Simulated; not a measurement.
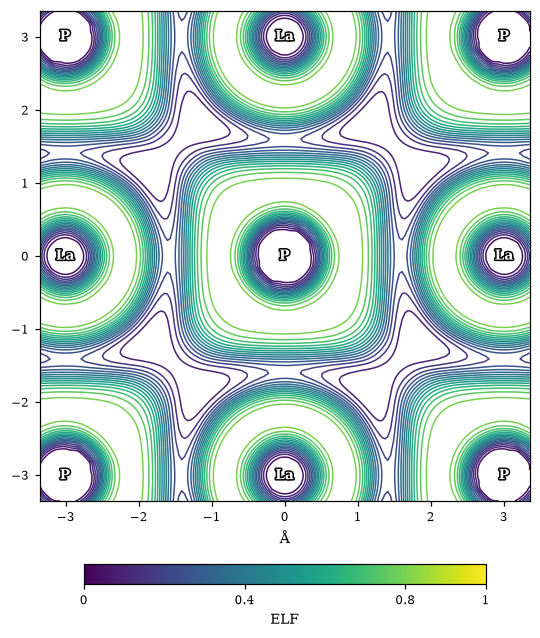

Figure 1: LaP. Electron localisation function on the (001) plane of the conventional cell.

Space group Fm-3m; computed pressure about 2 GPa in this cell.

Theory: DFT, PAW plane waves, r2SCAN.

In a PAW calculation such maps are meaningful between the atoms, not at the nuclei.

**Interpret the plot.**

- The plane passes through P and La nuclei.
- La–P (3.01 Å): the ELF peaks at about 0.85 in the valence shell of P, 0.9 Å from its nucleus, and drops to about 0.20 between the two atoms.
- The features right at La lie inside the PAW spheres, where the map follows smoothed inner orbitals and isn't to be read closely.

Timing: the run behind this (2 atoms in its input) took 16 s of wall time on one thread (processor not recorded). The program was a development build.
